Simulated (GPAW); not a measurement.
# Angle-resolved view of monolayer T-PtSe2

How far below the vacuum do the levels of monolayer T-PtSe2 lie, and where along the normal do they sit? Spin–orbit coupling is left out of the bands unless a step names it.

From the literature, measured:
- Band energy, conduction band minimum above the Fermi level, 1 ML: 0.24 eV (scanning tunnelling spectroscopy; MBE-grown monolayer islands on bilayer graphene; relative to Fermi level, set by substrate work function and charge transfer from graphene; average over islands). “Atomic-layer controlled THz Spintronic emission from Epitaxially grown Two dimensional PtSe2/ferromagnet heterostructures”, 2023, arxiv:2305.06895.
- Work function, average local work function of 1H domains: 4.82 eV (STM I(z) spectroscopy; 1H domains in patterned 1H/1T monolayer on Pt(111); Local work function from STM I(z) spectra, averaged over small 1H domains in a patterned, Se-deficient 1H/1T film on Pt(111); free-standing 1H unstable.). “Intrinsically patterned two-dimensional materials for selective adsorption of molecules and nanoclusters”, 2020, arxiv:2004.02433.
- Band energy, valence band maximum of the first layer, energy below the Fermi level: 1.47 eV (scanning tunnelling spectroscopy; MBE-grown first layer on HOPG; 77 K; Relative to the Fermi level, which depends on substrate and doping; not an intrinsic band energy). “Precise Layer-Dependent Electronic Structure of MBE-Grown PtSe2”, 2021, arxiv:2105.03334.

Main program and level: GPAW 26.7.0; DFT, PBEsol, PAW datasets of GPAW, plane waves, scalar-relativistic.

The database entry behind the starting cell has ideal inner coordinates that were not refined, so it need not match the best structure at ambient conditions.

## Step 1: The structure

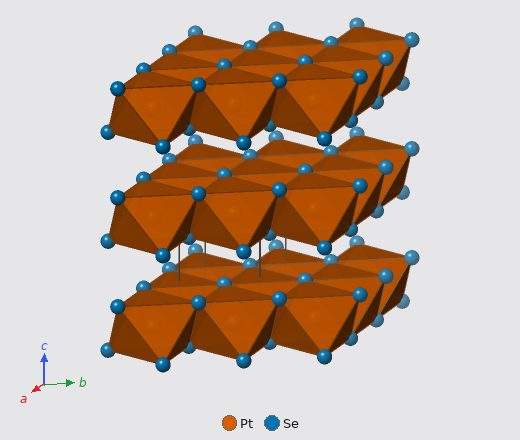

The cell as given, slightly off an axis (platinum orange, selenium blue). 2×2×2 cells are drawn. Some periodic images of atoms are drawn too.

Coordinates:

```cif
data_structure
_symmetry_space_group_name_H-M 'P 1'
_symmetry_Int_Tables_number 1
_cell_length_a 3.7240
_cell_length_b 3.7240
_cell_length_c 5.0620
_cell_angle_alpha 90.000
_cell_angle_beta 90.000
_cell_angle_gamma 120.000
_cell_volume 60.80
loop_
_atom_site_label
_atom_site_type_symbol
_atom_site_fract_x
_atom_site_fract_y
_atom_site_fract_z
_atom_site_occupancy
Pt1 Pt 0.00000 0.00000 0.00000 1
Se2 Se 0.66667 0.33333 0.75000 1
Se3 Se 0.33333 0.66667 0.25000 1
```

## Step 2: The crystal that the slab is cut from

The crystal itself, as given and without relaxation, is the reference for what the surface changes.

run.py reads:

```python
import json
import numpy as np
from ase import Atoms
from ase.parallel import paropen
from gpaw import GPAW, PW, FermiDirac, Mixer, MixerDif, setup_paths

setup_paths.insert(0, '.')
atoms = Atoms(['Pt', 'Se', 'Se'],
              cell=[[3.724, 0.0, 0.0], [-1.862, 3.225079, 0.0], [0.0, 0.0, 5.062]],
              scaled_positions=[[0.0, 0.0, 0.0], [0.666667, 0.333333, 0.75], [0.333333, 0.666667, 0.25]],
              pbc=(True, True, True))
params = dict(mode=PW(420),
              xc='PBEsol',
              kpts={'size': (12, 12, 6), 'gamma': True},
              occupations=FermiDirac(0.02),
              nbands=-12,
              maxiter=200,
              txt='gs.txt')
atoms.calc = calc = GPAW(**params)
atoms.get_potential_energy()
ef = calc.get_fermi_level()
nk, ns = len(calc.get_ibz_k_points()), calc.get_number_of_spins()
out = dict(free=atoms.get_potential_energy(force_consistent=True), ef=ef, nel=calc.get_number_of_electrons(), cell=atoms.cell[:], frac=atoms.get_scaled_positions(wrap=False),
           eig=[[calc.get_eigenvalues(k, s) for k in range(nk)] for s in range(ns)], forces=atoms.get_forces(apply_constraint=False))
out['site_potential'] = calc.get_atomic_electrostatic_potentials()
dense = calc.fixed_density(kpts={'size': (12, 12, 8), 'gamma': True}, txt='dos.txt')
out['eig_dense'] = [[dense.get_eigenvalues(k, s) for k in range(len(dense.get_ibz_k_points()))] for s in range(ns)]
dos = dense.dos(shift_fermi_level=False)
e = ef + np.arange(-30, 12, 0.05)
out['e'], out['dos'] = e - ef, dos.raw_dos(e, width=0.1)
with paropen('out.json', 'w') as f:
    json.dump(out, f, default=lambda a: a.tolist())
```

On the command line:

```console
$ gpaw-setup -f PBEsol Pt > setup.log
$ gpaw-setup -f PBEsol Se > setup.log
$ OMP_NUM_THREADS=1 mpirun -n 4 gpaw python run.py > run.log
```

Numbers of over 12 decimals in the logs are rounded to 6 here.

The program printed:

```text
__  _  _
 | _ |_)|_||  |
 |__||  | ||/\| - 26.7.0

units:  Angstrom and eV
cores:  4
OpenMP: True

Versions:

Paths:

Git-hashes:

OMP_NUM_THREADS: 1

Environment variables:
  GPAW_CPUPY:          False
  GPAW_DEBUG:          False
  GPAW_MPI_BACKEND:    cgpaw
  GPAW_MPI_OPTIONS:    None
  GPAW_NO_C_EXTENSION: False
  GPAW_NO_GPU_MPI:     False
  GPAW_TRACE:          False
  GPAW_USE_GPUS:       False

Input parameters:
  mode=PW(ecut=420.0),
  kpts=MonkhorstPack(size=(12, 12, 6), gamma=True),
  maxiter=200,
  nbands=-12,
  occupations=Occupations(name='fermi-dirac', width=0.02, fixmagmom=False),
  xc=XC(name='PBEsol')

Diagonalizing LCAO Hamiltonian
Converting LCAO to pw mode

            Se

        Se

       Pt

Atoms  # Å, Bohr magnetons
|   | symbol |         x |        y |        z |    initial magnetic moments |
|---|--------|-----------|----------|----------|-----------------------------|
| 0 |     Pt |  0.000000 | 0.000000 | 0.000000 | ( 0.0000,  0.0000,  0.0000) |
| 1 |     Se |  1.862002 | 1.075025 | 3.796500 | ( 0.0000,  0.0000,  0.0000) |
| 2 |     Se | -0.000002 | 2.150054 | 1.265500 | ( 0.0000,  0.0000,  0.0000) |

Unit cell  # Å
| periodic |         x |        y |        z |  lengths |     angles |
|----------|-----------|----------|----------|----------|------------|
|      yes |  3.724000 | 0.000000 | 0.000000 | 3.724000 |  90.000000 |
|      yes | -1.862000 | 3.225079 | 0.000000 | 3.724000 |  90.000000 |
|      yes |  0.000000 | 0.000000 | 5.062000 | 5.062000 | 119.999997 |

Number of symmetries: 2
Symmetry operations  # r_c * U_cc + t_c -> r_c
|   | kind |            matrix            |
|---|------|------------------------------|
| 0 |  E   |  1, 0, 0,  0, 1, 0,  0, 0, 1 |
| 1 |  i   | -1, 0, 0,  0,-1, 0,  0, 0,-1 |

BZ-sampling:
  Number of BZ points: 864
  Number of IBZ points: 436

  Monkhorst-Pack size: [12, 12, 6]
  Monkhorst-Pack shift: [0.041667, 0.041667, 0.083333]

K-points  # in reciprocal-cell coordinates
|     |                                coordinates |     weight |
|-----|--------------------------------------------|------------|
|   0 | ( -0.00000000,  -0.00000000,   0.00000000) | 0.00115741 |
|   1 | ( -0.00000000,  -0.00000000,   0.16666667) | 0.00231481 |
|   2 | ( -0.00000000,  -0.00000000,   0.33333333) | 0.00231481 |
|   3 | ( -0.00000000,  -0.00000000,   0.50000000) | 0.00115741 |
|   4 | ( -0.00000000,   0.08333333,  -0.33333333) | 0.00231481 |
|   5 | ( -0.00000000,   0.08333333,  -0.16666667) | 0.00231481 |
|   6 | ( -0.00000000,   0.08333333,   0.00000000) | 0.00231481 |
|   7 | ( -0.00000000,   0.08333333,   0.16666667) | 0.00231481 |
|   8 | ( -0.00000000,   0.08333333,   0.33333333) | 0.00231481 |
|   9 | ( -0.00000000,   0.08333333,   0.50000000) | 0.00231481 |
| ... |                                            |            |
| 435 | (  0.50000000,   0.50000000,   0.50000000) | 0.00115741 |

Plane wave coefficients: 1205
Cutoff: 420.0 eV

Spin-components: 1 (collinear spins)
Bands:           26
Projectors:      16
Spin-degeneracy: 2
Datatype:        complex128

  Storage: CPU
  Wave functions: 218_558_080 bytes (54_639_520 per core)
  Projectors: 193_339_840 bytes (48_334_960 per core)

Parallelization:
  kpt:    4
  domain: 1
  band:   1

Density:
  Valence electrons: 28.0
  Components: 1
  Grid points: [18 18 24]
  Charge: 0.0  # |e|

Potential:
  Grid points: [18 18 24]

species:
  Pt:
    name:    Platinum
    Z:       78.0
    valence: 16
    core:    62
    charge:  0.0  # [|e|]
    compensation charges:
      type: gauss
      rc: 0.41  # [Å]
      lmax: 2
    cutoffs:
      filter: 2.26  # [Å]
      core: 2.26  # [Å]
    projectors
    | kind |    occ | energy [eV] | rcut [Å] |
    |------|--------|-------------|----------|
    |   6s |  1.000 |      -5.666 |    1.307 |
    |   5p |  6.000 |     -56.073 |    1.371 |
    |   6p |  0.000 |      -0.783 |    1.371 |
    |   5d |  9.000 |      -6.179 |    1.307 |
    |    s |        |      21.545 |    1.307 |
    |    d |        |      21.032 |    1.307 |

    Using partial waves for Pt as LCAO basis

  Se:
    name:    Selenium
    Z:       34.0
    valence: 6
    core:    28
    charge:  0.0  # [|e|]
    compensation charges:
      type: gauss
      rc: 0.27  # [Å]
      lmax: 2
    cutoffs:
      filter: 1.77  # [Å]
      core: 2.67  # [Å]
    projectors
    | kind |    occ | energy [eV] | rcut [Å] |
    |------|--------|-------------|----------|
    |   4s |  2.000 |     -17.281 |    0.847 |
    |   4p |  4.000 |      -6.511 |    1.005 |
    |    s |        |       9.930 |    0.847 |
    |    p |        |      20.700 |    1.005 |
    |    d |        |       0.000 |    0.847 |

    Using partial waves for Se as LCAO basis

Reference energy: -632352.254211  # eV

eigensolver:
  PPCG
  Converge bands: occupied
  niter=2

density mixing:
  MSR1-Mixer
  Pratt-step length: 0.05
  Maximum mixing coefficient: 0.75
  Old densities: 10
  SVD Regularization: 0.005
  Good broyden scale: 1.0
  Trust region scale: 1.0
  Backstep threshold: 4.0
  History deletion threshold: 6.0
  Fourier metric: weight=20.0, sigma=0.015

occupation numbers:
  Fermi-Dirac:
    width: 0.0200  # eV

poisson solver:
  ecut: 3360.0  # eV

xc functional:
  name: PBEsol with 2 nearest neighbor stencil

Initialization done in: 3.871 s

convergence criteria:
- Maximum [total energy] change in last 3 cyles: 0.0005 eV / valence electron
- Maximum integral of absolute [dens]ity change: 0.0001 electrons / valence electron
- Maximum integral of absolute [eigenst]ate change: 4e-08 eV^2 / valence electron
maximum number of iterations: 200

SCF iterations
|iter     |     time |      energy | eigst |  dens |
|---------|----------|-------------|-------|-------|
|iter:   1|       0s |  -17.095529 | +0.10 |       |
|iter:   2|       7s |  -16.744283 | -2.11 | -1.12 |
|iter:   3|      13s |  -16.180275 | -1.87 | -1.19 |
|iter:   4|      19s |  -16.148064 | -3.36 | -1.60 |
|iter:   5|      26s |  -16.131052 | -3.47 | -1.86 |
|iter:   6|      32s |  -16.130753 | -4.60 | -2.65 |
|iter:   7|      38s |  -16.130791c| -5.15 | -3.19 |
|iter:   8|      45s |  -16.130798c| -6.46 | -3.92 |
|iter:   9|      51s |  -16.130798c| -7.67c| -4.58c|

Converged in 9 steps
SCF loop duration: 57.666 s (6.407 s/step)
Energy contributions relative to reference atoms: (reference = -632352.254211)

Energy contributions:
  Kinetic:           5.869451
  Coulomb:          -7.220017
  Zero:             -0.636486
  External:          0.000000
  Xc:              -14.143087
  Entropy:          -0.001317
  Spinorbit:         0.000000
  ----------------------------
  Free energy:     -16.131457
  Extrapolated:    -16.130798

dipole moment: (-6.427849, -11.133362, -17.474635)  # |e|*Ang

Fermi level: 8.265
Eigenvalues  # (at kpt = [-0.000, -0.000, 0.000])
| band index |      eig [eV] | occ [0-2] |
|------------|---------------|-----------|
|          0 |       -45.665 |     2.000 |
|        ... |               |           |
|          5 |         1.017 |     2.000 |
|          6 |         1.742 |     2.000 |
|          7 |         1.742 |     2.000 |
|          8 |         4.192 |     2.000 |
|          9 |         4.193 |     2.000 |
|         10 |         5.651 |     2.000 |
|         11 |         7.173 |     2.000 |
|         12 |         7.173 |     2.000 |
|         13 |         8.642 |     0.000 |
|         14 |         9.675 |     0.000 |
|         15 |         9.675 |     0.000 |
|         16 |        11.736 |     0.000 |
|         17 |        12.353 |     0.000 |
|         18 |        15.487 |     0.000 |
|         19 |        15.487 |     0.000 |
|         20 |        19.963 |     0.000 |
|        ... |               |           |
|         25 |        20.762 |     0.000 |

No gap
No difference between direct/indirect transitions

Forces  # eV/Ang
|        x |        y |        z |
|----------|----------|----------|
|  0.00000 |  0.00000 |  0.00000 |  # Pt   0
| -0.00002 |  0.00010 | -0.33067 |  # Se   1
|  0.00002 | -0.00010 |  0.33067 |  # Se   2

Force computation time: 0.349  # s
```

Run time: 1.9 min. Hardware: 4 MPI ranks of Intel Xeon Platinum 8259CL at 2.50GHz (Skylake/Cascade Lake), shared host; 7.4 min of CPU time.

This step gave:

| Property | Result |
| --- | --- |
| free energy | -16.13 eV |
| Fermi energy | 8.265 eV |
| DOS at the Fermi level | 0.918 states/eV/cell |

The DOS has structure finer than the step of the table below, so its rows give means over 2 eV, whole bins alone (the curve runs from -16.9 to 7.9 eV). Peaks (eV: height): -13.7: 4.41, -6.9: 3.16, -6.2: 4.63, -4.6: 4.83, -3.5: 6.76, -2.0: 3.06, 1.5: 2.88.

DOS against E, zero at the Fermi level; means over each step:

```
E (eV)  DOS (states/eV/cell)
   -14                  1.81
   -12                0.0121
   -10                     0
    -8                 0.379
    -6                  2.94
    -4                  3.17
    -2                  2.24
     0                  1.05
     2                  1.22
     4                 0.728
     6                  1.35
```

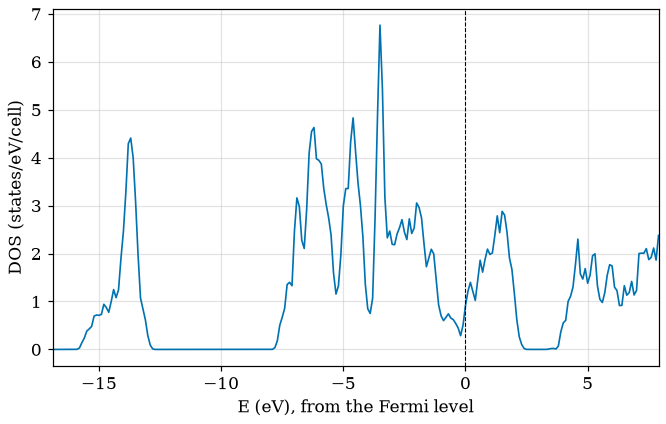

DOS, plotted against E.

(Part 1 of 3 ends here.)

[Logs are printed without paths, hosts, clocks, repeated set-up lines and the standing remarks that a program may print on its own settings, such as how far it seeks lower states.]

[Hosts, paths, dates, database ids (printed as entryN), source tags and the programs' standing remarks are cut or masked in the printed files.]

[Maps of the electrostatic potential energy from the unnamed code leave out the sawtooth potential of an applied field or a dipole correction, so their vacuum need not be flat; work functions include it.]
